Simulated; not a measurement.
# Sharvin conductance of Ag (Fm-3m)

Wanted: the ballistic conductance of Ag (Fm-3m) along low-index directions, as a figure of merit for narrow wires.

Method: plane-wave DFT, PBE, PAW files; ballistic transport by layer matching (Landauer), zero bias.

## Step 1: Set-up

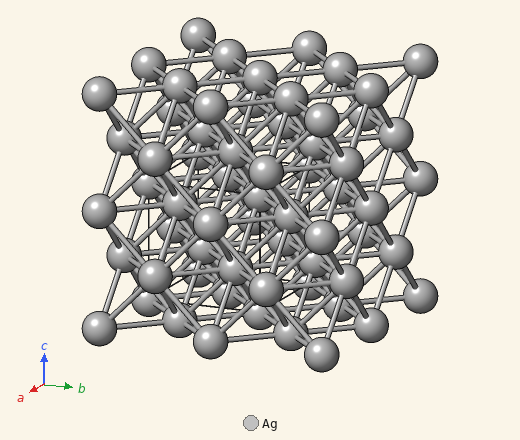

Start, viewed slightly off an axis; silver light grey. 2×2×2 cells are drawn. This picture shows the conventional cell, with its axes. Some periodic images of atoms are drawn too.

As a file:

```cif
data_structure
_symmetry_space_group_name_H-M 'P 1'
_symmetry_Int_Tables_number 1
_cell_length_a 2.8889
_cell_length_b 2.8889
_cell_length_c 2.8889
_cell_angle_alpha 60.000
_cell_angle_beta 60.000
_cell_angle_gamma 60.000
_cell_volume 17.05
loop_
_atom_site_label
_atom_site_type_symbol
_atom_site_fract_x
_atom_site_fract_y
_atom_site_fract_z
_atom_site_occupancy
Ag1 Ag 0.00000 0.00000 0.00000 1
```

## Step 2: The bulk crystal

A single point of the primitive cell comes first: the pressure and the density of states show where the cell and the Fermi level stand, and the states by energy give velocity sums over the whole Fermi surface.

Contents of input.yaml:

```yaml
crystal:
  lattice:
    - [0.0, 2.04275, 2.04275]
    - [2.04275, 0.0, 2.04275]
    - [2.04275, 2.04275, 0.0]
  atoms:
    - { symbol: Ag, position: [0.0, 0.0, 0.0] }
hamiltonian:
  xc: pbe
scf:
  occupations: { method: fermi_dirac, width: 0.05 }
kpoints:
  mp_grid: { grid: [17, 17, 17] }
output:
  states_by_energy: { minimum_broadening: 0.025 }
  dos: { projected: false, e_range: [-8, 6], de: 0.05 }
  forces: true
  stress: true
```

Command:

```
$ dft run input.yaml --threads 2 --pin off --max-ram 4096MiB --backend cpu --events-out ev --progress --plain --runs-dir out
```

Numbers of over 12 decimals in the logs are rounded to 6 here.

Output:

```text
Engine: dft, aarch64-unknown-linux-gnu
Pseudopotentials: kind: paw
Pseudopotential: Ag, paw, valence charge 19, recommended cutoff 420 eV (normal), Ag.paw
Functional definition: PBE
  parameter kappa = 0.804
  parameter beta = 0.066725
  exchange = pbe_x(kappa = kappa, mu = beta*pi^2/3)
  correlation = pbe_c(beta = beta)
Crystal: 1 atoms, lattice volume = 17.048 Å³
Basis set: ecut = 420 eV, 331 PW (Γ), exchange–correlation on 40×40×40 points (8 copies of the dense FFT grid, shifted against one another)
Bands: 14, of which v1, the nominal top of the filled ones, is band 10 counted from 1 (9 counted from 0)
Symmetry: 48 space group operations
Space group: Fm-3m (ITA 225), of the structure as read, at distance tolerance 2.6e-5 Å
k-points: 165 of 4913
Non-local potential: Ag, projectors of the file, l = 0: 3, l = 1: 2, l = 2: 2, l = 3: 1
PAW form: soft (Blöchl's): semilocal exchange-correlation on the pseudo side does not see the compensation charge
PAW one-centre angular grid: Ag, 590 points (default); XC on 64 Gauss nodes
Initial density: superposition of atomic densities (neutral atoms: chi_scale 0, normalization atom), corrected by the library's trained network
Initial wavefunctions: pseudopotential atomic-orbital guess
Functional: x = pbe(κ = 0.804, μ = 0.219515), c = pbe(β = 0.066725)
SCF iter   1: F=—  HF=-7590.539995 eV  |F-HF|=—  |Δ(HF+E_count)|=         —  Δρ=8.36e-4  dr2=1.63e-5  ethr=1.77e-3  ⟨swp⟩=4.7  Hψ=11727  notcnv=0
preconditioner: auto → none  [metal: Δε(μ)=0.032 eV  Ē_g=16.255 eV  σ=0.050 eV  W_gap=0.16  n_scr=8 (ndim 8)  ℏωp=29.8 eV  f_vac=0.000  D(μ)=0.43/eV (n_scr^D=0)  sad-step TF]
SCF iter   2: F=—  HF=-7590.540189 eV  |F-HF|=—  |Δ(HF+E_count)|=   1.93e-4  Δρ=4.67e-4  dr2=5.59e-6  ethr=8.56e-8  ⟨swp⟩=2.1  Hψ=5245  notcnv=0
SCF iter   3: F=—  HF=-7590.540229 eV  |F-HF|=—  |Δ(HF+E_count)|=   4.09e-5  Δρ=7.21e-5  dr2=8.12e-7  ethr=2.94e-8  ⟨swp⟩=2.0  Hψ=3196  notcnv=0
SCF iter   4: F=—  HF=-7590.540229 eV  |F-HF|=—  |Δ(HF+E_count)|=   1.43e-7  Δρ=3.28e-5  dr2=1.04e-7  ethr=4.27e-9  ⟨swp⟩=2.2  Hψ=3332  notcnv=0
iter 5 did not close the SCF: its close was put off for the readings that it lacked (scf_convergence_deferred on its scf_iter line)
SCF iter   5: F=-7590.540229 eV  HF=-7590.540229 eV  |F-HF|=3.47e-9  |Δ(HF+E_count)|=   1.66e-9  Δρ=5.46e-6  dr2=1.40e-9  ethr=5.45e-10  ⟨swp⟩=2.1  Hψ=3253  notcnv=0
SCF iter   6: F=-7590.540229 eV  HF=-7590.540229 eV  |F-HF|=2.49e-10  |Δ(HF+E_count)|=   3.30e-9  Δρ=1.81e-6  dr2=2.77e-10  ethr=7.36e-12  ⟨swp⟩=2.1  Hψ=7188  notcnv=0
SCF 1 converged in 6 iterations: F = -7590.540229 eV  dr2 = 2.77e-10
  greatest PAW one-centre occupation: 1.000 electrons in one spin orbital (limit 2), on the Ag atom at site 0 (counted from 0), in its partial waves of l = 0
NSCF: frozen V_eff on 8 k-points
SCF converged after 6 iterations
Free energy (F): -7590.540229 eV
Harris-Foulkes:  -7590.540229 eV  (|F-HF|=2.49e-10)
Internal energy: -7590.536827 eV  (E = F + TS)
E sigma→0 (E₀):  -7590.538528 eV
Entropy (-TS):   -0.003403 eV (-3.403 meV/atom)
Fermi energy:    17.472934 eV
--- Per-component energies (eV) ---
  E_band       = -234.009485
  E_kinetic    = 527.560677
  E_local      = -2193.392126  (includes V_loc(G=0)·N_el)
  E_nonlocal   = 79.855709
  E_hartree    = 999.224405
  E_xc         = -185.092391
  E_vxc        = -235.212657  (∫ρ·V_xc dr)
  E_paw        = -3901.870491  (= ΣΔE_a)
  E_vpaw       = -411.269484  (= ΣTr[D̂ρ^β])
  E_aug_tail   = 0.000328  (compensation charges beyond the density's cutoff)
  E_ewald      = -2916.822938
  E_smearing   = -0.003403  (= −TS)
  E_closure    = 0.000000  (closes the sum)
  Σ components = -7590.540229   (vs F -7590.540229, Δ=0.00e0)
--- Forces (eV/Å), atoms counted from 1 ---
  atom   1  Ag    -0.00000000     0.00000000    -0.00000000
  max |Σ_I F_I| component: 9.45e-32 eV/Å
--- Stress (GPa, compression-positive) ---
        4.700636       0.000000      -0.000000
        0.000000       4.700636       0.000000
       -0.000000       0.000000       4.700636
  P = ⅓ Tr σ = 4.7006 GPa (47.006 kbar)
--- Band table (eV; the first three rows and the last of 165) ---
  k-point 0: bands = [... 6 lower, 12.5801, 12.5801, 13.6189, 13.6189, 33.2544, 36.8358, 36.8358, 36.8358]
  k-point 1: bands = [... 6 lower, 12.6104, 12.6104, 13.6072, 13.6072, 33.2792, 35.9404, 36.8857, 36.8857]
  k-point 2: bands = [... 6 lower, 12.6876, 12.6876, 13.5859, 13.5859, 32.9690, 34.5113, 37.0068, 37.0068]
  k-point 164: bands = [... 6 lower, 12.4348, 13.6368, 14.6021, 22.4441, 23.7476, 24.6792, 25.8418, 39.4227]
```

Wall time 2.1 min (2 threads of Arm Neoverse N1, shared host); peak memory 0.9 GiB; 3.9 min of CPU time.

This step gave:

```yaml
free_energy: -7590.5402 eV
energy_at_zero_smearing: -7590.5385 eV
fermi_energy: 17.47 eV
pressure: 4.701 GPa
```

The density of states has structure finer than the step of the table below, so its rows give means over 1 eV, whole bins alone (the curve runs from -8 to 6 eV). Peaks (eV: height): -6.0: 4.21, -4.7: 5.96, -3.9: 3.39, -3.1: 5.02.

Cut short of the highest computed levels, where the bands run out. The density of states by energy, zero at the Fermi level; means over each step:

```csv
energy (eV),density of states (states/eV a cell)
-7,0.122
-6,2.45
-5,3.02
-4,2.79
-3,2.02
-2,0.222
-1,0.241
0,0.269
1,0.266
2,0.250
3,0.196
4,0.298
5,0.311
```

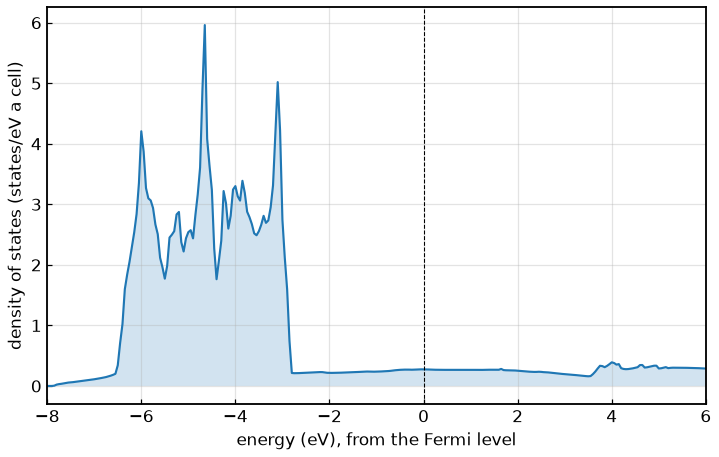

Density of states against energy.

The pressure of 4.7 GPa shows that this functional would expand the cell, by an amount that the stiffness sets; the lattice is kept as given.

## Step 3: Current along the normal of (100)

System of this step: Ag. It takes space group Fm-3m (No. 225, cubic). Conventional cell: a = 4.085 Å, b = 4.085 Å, c = 4.085 Å, α = 90.00°, β = 90.00°, γ = 90.00°. Nearest to Ag lie 12 Ag at 2.89 Å. built on the (1 0 0) plane.

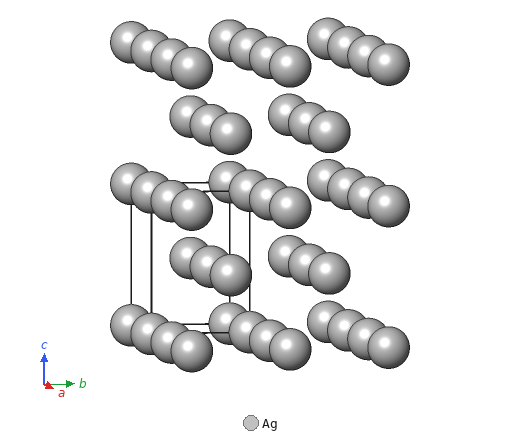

The cell of this step (silver light grey). 3×2×2 cells are drawn. Some periodic images of atoms are drawn too.

Contents of input.yaml:

```yaml
crystal:
  lattice:
    - [2.8888847545, 0.0, 0.0]
    - [0.0, 2.8888847545, 0.0]
    - [0.0, 0.0, 4.0855]
  atoms:
    - { symbol: Ag, position: [0.0, 0.0, 0.0] }
    - { symbol: Ag, position: [0.5, 0.5, 0.5] }
hamiltonian:
  xc: pbe
scf:
  occupations: { method: fermi_dirac, width: 0.05 }
kpoints:
  mp_grid: { grid: [14, 14, 10] }
output:
  transmission: { leads: [[0, 0]], kmesh: [32, 32], e_range: [-1.0, 1.0], de: 0.036 }
```

Output:

```text
[...]
Crystal: 2 atoms, lattice volume = 34.096 Å³
Basis set: ecut = 420 eV, 673 PW (Γ)
Bands: 23, of which v1, the nominal top of the filled ones, is band 19 counted from 1 (18 counted from 0)
Symmetry: 32 space group operations
[...]
k-points: 216 of 1960
[...]
SCF iter   1: F=—  HF=-15181.086891 eV  |F-HF|=—  |Δ(HF+E_count)|=         —  Δρ=8.77e-4  dr2=3.65e-5  ethr=1.77e-3  ⟨swp⟩=4.8  Hψ=18533  notcnv=0
[...]
SCF iter   6: F=-15181.087690 eV  HF=-15181.087690 eV  |F-HF|=2.91e-11  |Δ(HF+E_count)|=  8.20e-10  Δρ=7.63e-7  dr2=2.03e-10  ethr=6.08e-12  ⟨swp⟩=1.3  Hψ=12523  notcnv=0
SCF 1 converged in 6 iterations: F = -15181.087690 eV  dr2 = 2.03e-10
[...]
transmission: 96 of 918 steps passed
transmission: 186 of 918 steps passed
[...]
transmission: 918 of 918 steps passed
SCF converged after 6 iterations
Free energy (F): -15181.087690 eV
[...]
Internal energy: -15181.083756 eV  (E = F + TS)
E sigma→0 (E₀):  -15181.085723 eV
Entropy (-TS):   -0.003934 eV (-1.967 meV/atom)
Fermi energy:    17.390514 eV
[...]
--- Band table (eV; the first three rows and the last of 216) ---
  k-point 0: bands = [... 15 lower, 13.6199, 14.3867, 14.6275, 14.6275, 18.9624, 24.1135, 28.0185, 28.0185]
  k-point 1: bands = [... 15 lower, 13.6377, 14.3669, 14.5594, 14.5594, 18.3093, 24.9248, 28.2059, 28.2059]
  k-point 2: bands = [... 15 lower, 13.6895, 14.3096, 14.3697, 14.3697, 16.9907, 26.7147, 28.7506, 28.7506]
  k-point 215: bands = [... 15 lower, 13.6261, 14.6298, 14.6298, 23.3260, 23.3260, 23.3260, 23.3260, 24.3583]
--- Transmission ---
  basis      : 69 plane waves across, 6 finite elements along
  points     : 153, standing for a mesh of 32 x 32
  filling    : by the input's occupations and mesh, since the crystals that have channels conduct as metals do. If one of these is a semiconductor, that mesh has misplaced its level
  energies   : 56 from -1.000000 to 0.980000 eV about the Fermi level, 0.036000 eV apart; the leads are filled to 0.000000 eV, and channels, transmission and decay are at 0.008000 eV
  crystal 0  : Ag2, at the sites [0, 0], period 4.0855 Å: whole cells are its period
    offset         : up to 0.0000 Å between an atom of the period and one for which it stands
    filled         : 32.0 meV under the level at which it is neutral
    channels       : 9.228516e-1 a spin
    conductance    : 8.5847e14 S/m² at 300 K; may be off by some 0.0 % by where its bands' edges are placed, 2.8 % from the k-mesh, 0.5 % from the distance to neutral
    slowest decay  : 0.0686 /Å at (0.5000, 0.2188)
```

Wall time 5.8 min (2 threads); peak memory 0.38 GiB.

Numbers from this step:

```
free energy                                : -15181.0877 eV
energy at zero smearing                    : -15181.0857 eV
Fermi energy                               : 17.39 eV
cell area                                  : 8.346 Å²
ballistic conductance of the lead          : 8.58e14 S/m²
estimated errors of the lead's conductance : 0, 2.8, 0.5 % (band edges, k-mesh, distance from neutral)
lead conductance per cell                  : 0.9247 G₀
```

Per spin. Open channels, zone mean, lead against energy, zero at the Fermi level:

```
energy (eV)  open channels, zone mean, lead
     -1.000                           0.786
     -0.892                           0.810
     -0.784                           0.817
     -0.640                           0.833
     -0.532                           0.860
     -0.424                           0.880
     -0.316                           0.888
     -0.172                           0.907
     -0.064                           0.915
      0.008                           0.923
      0.044                           0.931
      0.152                           0.935
      0.296                           0.942
      0.404                           0.950
      0.512                           0.942
      0.620                           0.962
      0.764                           0.974
      0.872                           0.974
      0.980                           0.966
```

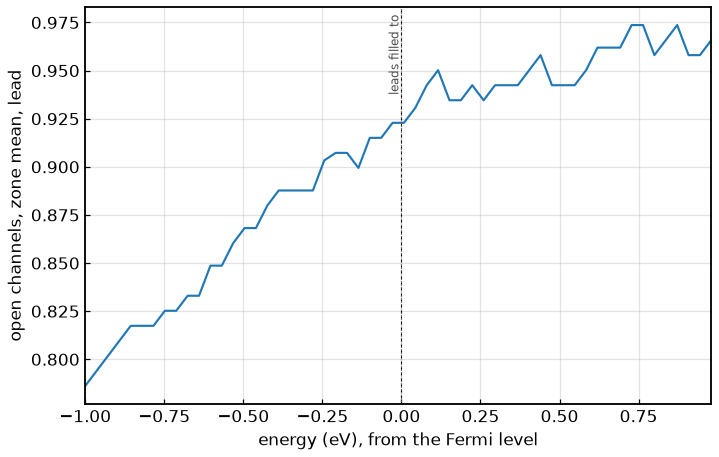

Open channels, zone mean, lead, plotted against energy.

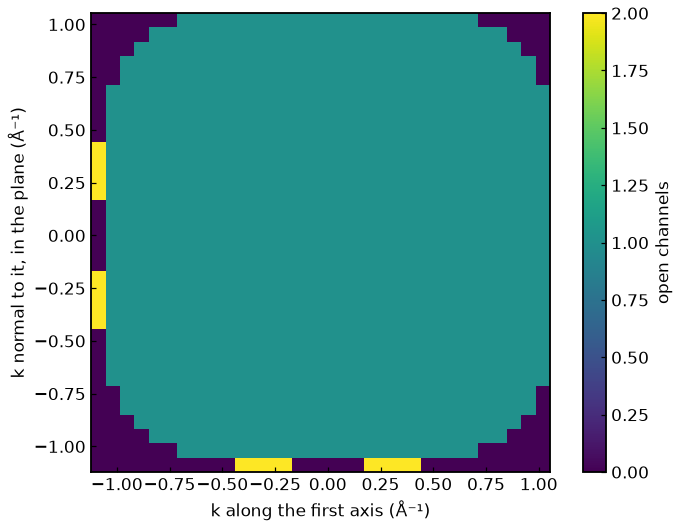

Open channels over k1 and k2. At 0.0080 eV from the Fermi level.

K parallel (0, 0); listed up to 1.5 Å⁻¹. Im kz of the slowest decaying states against energy, zero at the Fermi level:

```
energy (eV)  decay 1 (Å⁻¹)  decay 2 (Å⁻¹)  decay 3 (Å⁻¹)  decay 4 (Å⁻¹)
     -1.000          0.630           1.00           1.03           1.14
     -0.784          0.652           1.04           1.05           1.18
     -0.604          0.669           1.06           1.07           1.20
     -0.388          0.686           1.07           1.11           1.23
     -0.208          0.699           1.08           1.15           1.25
      0.008          0.712           1.09           1.20           1.28
      0.188          0.722           1.09           1.26           1.30
      0.404          0.732           1.10           1.32           1.34
      0.584          0.740           1.11           1.33           1.34
      0.800          0.747           1.12           1.34           1.35
```

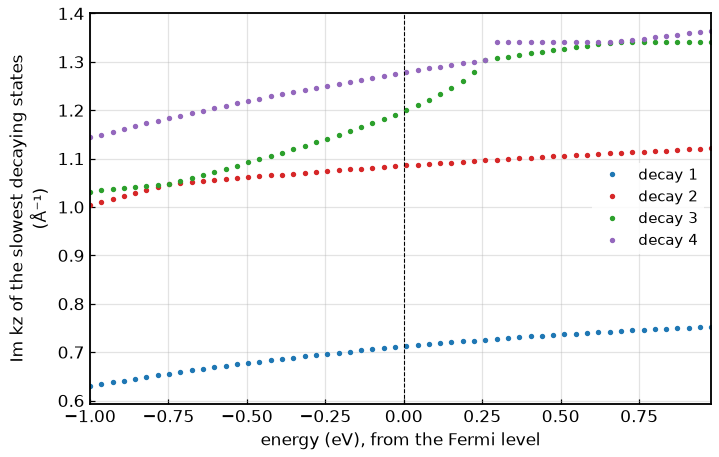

Im kz of the slowest decaying states, plotted against energy.

The program's largest error estimate for it is 2.8 %, from the k-mesh.

By hand: G/A = G0 N/A = 7.748×10⁻⁵ S × 0.9247 / 8.346×10⁻²⁰ m² = 0.858×10¹⁵ S/m², with N the thermal mean of the channels per spin.

## Step 4: Current along the normal of (110)

The cell is set up so that its first two vectors span the (110) plane. A perfect crystal passes every channel, so the count of right-moving states at the Fermi level is the result.

This run holds the same structure in another cell (b 2.889 → 4.085 Å, c 4.085 → 2.889 Å).

Contents of input.yaml:

```yaml
crystal:
  lattice:
    - [2.8888847545, 0.0, 0.0]
    - [0.0, 4.0855, 0.0]
    - [0.0, 0.0, 2.8888847545]
  atoms:
    - { symbol: Ag, position: [0.0, 0.0, 0.0] }
    - { symbol: Ag, position: [0.5, 0.5, 0.5] }
hamiltonian:
  xc: pbe
scf:
  occupations: { method: fermi_dirac, width: 0.05 }
kpoints:
  mp_grid: { grid: [14, 10, 14] }
output:
  transmission: { leads: [[0, 0]], kmesh: [32, 24], e_range: [-1.0, 1.0], de: 0.036 }
```

Output:

```text
[...]
Crystal: 2 atoms, lattice volume = 34.096 Å³
Basis set: ecut = 420 eV, 673 PW (Γ)
Bands: 23, of which v1, the nominal top of the filled ones, is band 19 counted from 1 (18 counted from 0)
Symmetry: 32 space group operations
[...]
k-points: 216 of 1960
[...]
SCF iter   1: F=—  HF=-15181.086901 eV  |F-HF|=—  |Δ(HF+E_count)|=         —  Δρ=8.77e-4  dr2=3.65e-5  ethr=1.77e-3  ⟨swp⟩=4.8  Hψ=18490  notcnv=0
[...]
SCF iter   6: F=-15181.087690 eV  HF=-15181.087690 eV  |F-HF|=2.55e-11  |Δ(HF+E_count)|=  8.00e-10  Δρ=7.63e-7  dr2=2.05e-10  ethr=5.97e-12  ⟨swp⟩=1.3  Hψ=12486  notcnv=0
SCF 1 converged in 6 iterations: F = -15181.087690 eV  dr2 = 2.05e-10
[...]
transmission: 92 of 884 steps passed
transmission: 180 of 884 steps passed
[...]
transmission: 884 of 884 steps passed
SCF converged after 6 iterations
Free energy (F): -15181.087690 eV
[...]
Internal energy: -15181.083756 eV  (E = F + TS)
E sigma→0 (E₀):  -15181.085723 eV
Entropy (-TS):   -0.003934 eV (-1.967 meV/atom)
Fermi energy:    17.390514 eV
[...]
--- Band table (eV; the first three rows and the last of 216) ---
  k-point 0: bands = [... 15 lower, 13.6199, 14.3867, 14.6275, 14.6275, 18.9624, 24.1135, 28.0185, 28.0185]
  k-point 1: bands = [... 15 lower, 13.6239, 14.3304, 14.4491, 14.6035, 19.2532, 24.1233, 27.2357, 28.2036]
  k-point 2: bands = [... 15 lower, 13.6523, 14.0271, 14.1757, 14.5324, 20.0118, 24.1402, 25.6003, 28.7431]
  k-point 215: bands = [... 15 lower, 13.6261, 14.6298, 14.6298, 23.3260, 23.3260, 23.3260, 23.3260, 24.3583]
--- Transmission ---
  basis      : 101 plane waves across, 4 finite elements along
  points     : 221, standing for a mesh of 32 x 24
[...]
crystal 0  : Ag2, at the sites [0, 0], period 2.8889 Å: whole cells are its period
[...]
filled         : 25.6 meV under the level at which it is neutral
    channels       : 1.373698e0 a spin
[...]
slowest decay  : 0.0400 /Å at (0.0000, 0.4167)
```

Wall time 15 min (2 threads); peak memory 0.44 GiB; 28 min of CPU time.

Numbers from this step:

```
cell area                                  : 11.80 Å²
ballistic conductance of the lead          : 9.01e14 S/m²
estimated errors of the lead's conductance : 0, 2.6, 0.3 % (band edges, k-mesh, distance from neutral)
lead conductance per cell                  : 1.373 G₀
```

Per spin. Table of open channels, zone mean, lead by energy, zero at the Fermi level:

| energy (eV) | open channels, zone mean, lead |
| --- | --- |
| -1.000 | 1.18 |
| -0.892 | 1.20 |
| -0.784 | 1.21 |
| -0.640 | 1.24 |
| -0.532 | 1.28 |
| -0.424 | 1.34 |
| -0.316 | 1.35 |
| -0.172 | 1.36 |
| -0.064 | 1.36 |
| 0.008 | 1.37 |
| 0.044 | 1.37 |
| 0.152 | 1.43 |
| 0.296 | 1.43 |
| 0.404 | 1.44 |
| 0.512 | 1.42 |
| 0.620 | 1.41 |
| 0.764 | 1.45 |
| 0.872 | 1.46 |
| 0.980 | 1.45 |

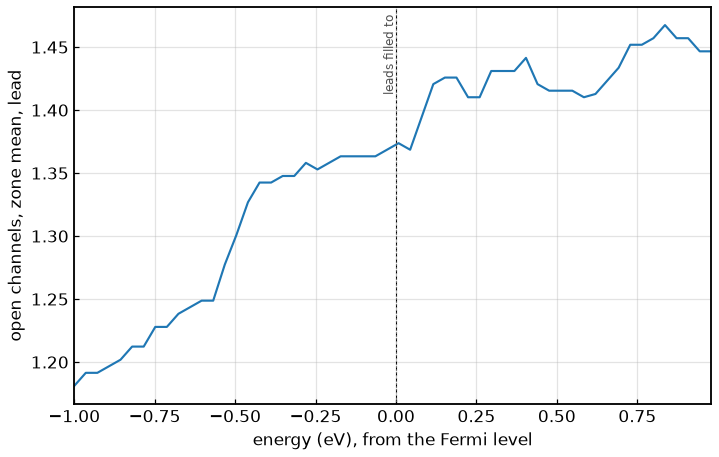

Open channels, zone mean, lead against energy.

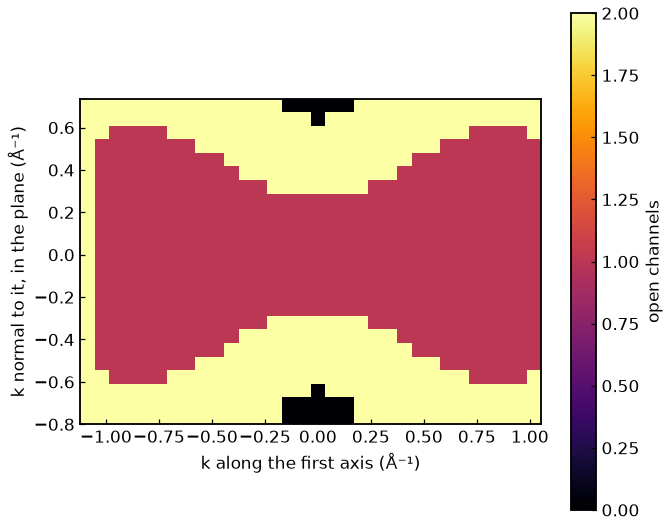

Open channels over k1 and k2. At 0.0080 eV from the Fermi level.

K parallel (0, 0); listed up to 1.5 Å⁻¹. The Im kz of the slowest decaying states by energy, zero at the Fermi level:

```
energy (eV)  decay 1 (Å⁻¹)  decay 2 (Å⁻¹)  decay 3 (Å⁻¹)  decay 4 (Å⁻¹)
    -1.0000          0.322          0.686          0.746          0.947
    -0.7480          0.323          0.707          0.756          0.964
    -0.4960          0.319          0.725          0.764          0.979
    -0.2440          0.311          0.740          0.772          0.992
     0.0080          0.300          0.753          0.778           1.00
     0.2600          0.284          0.763          0.784           1.01
     0.5120          0.262          0.772          0.789           1.02
     0.7640          0.235          0.779          0.792           1.03
```

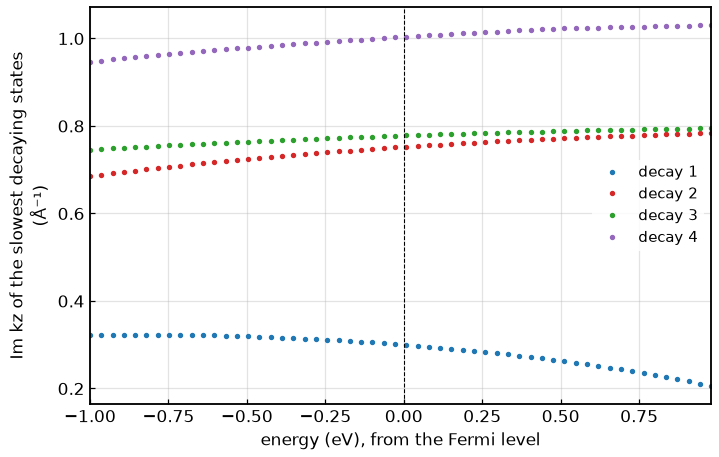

Im kz of the slowest decaying states against energy.

The ballistic conductance of the lead is 9.0e14 S/m², 5.0 % over the 8.6e14 S/m² of the last finished run, no more than the error estimates, leads' steps apart, of 2.8 and 2.6 % together.

[end of part 1 of 3]

[Logs are printed without paths, hosts, clocks, repeated set-up lines and the standing remarks that a program may print on its own settings, such as how far it seeks lower states.]

[Hosts, paths, dates, database ids (printed as entryN), source tags and the programs' standing remarks are cut or masked in the printed files.]
